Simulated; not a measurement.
# Band structure of Cs₃Sn₂I₇

A slab with the composition Cs₃Sn₂I₇, 12.7 Å thick, with a = 6.206 Å in the plane. The plot shows bands taken from a PBE calculation with spin–orbit coupling by the program (a plane-wave cutoff of 420 eV and 6 × 6 × 1 k-points). Zero is the top of the valence band.

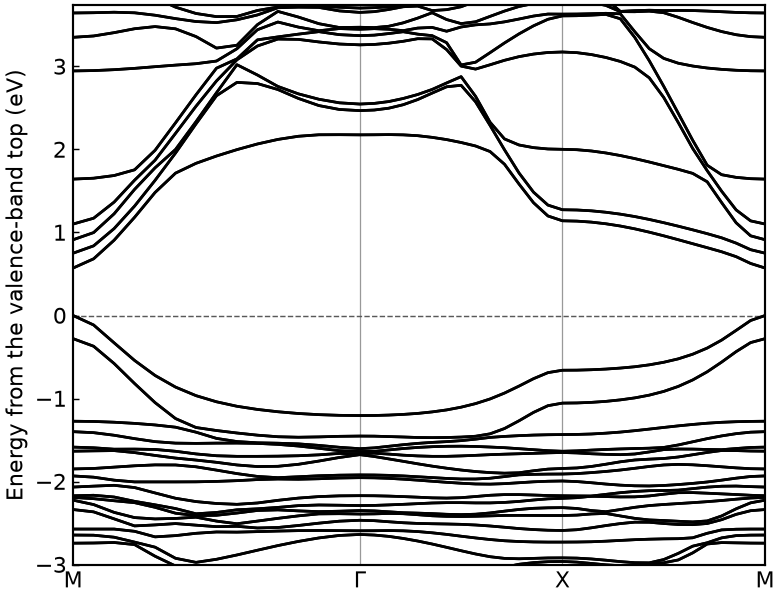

Both band edges lie at M on this path. The smallest gap on the path, 0.57 eV, is a vertical one to within 0.01 eV. Gaps from PBE tend to fall short of measured ones, often by a third or more.

Run time: 17 min on 4 threads of Intel Xeon 6975P-C (Granite Rapids), shared host (SCF and bands, PBE, spin-orbit, Cs3Sn2I7, 12 atoms, k-mesh 6×6×1, cutoff 420 eV).
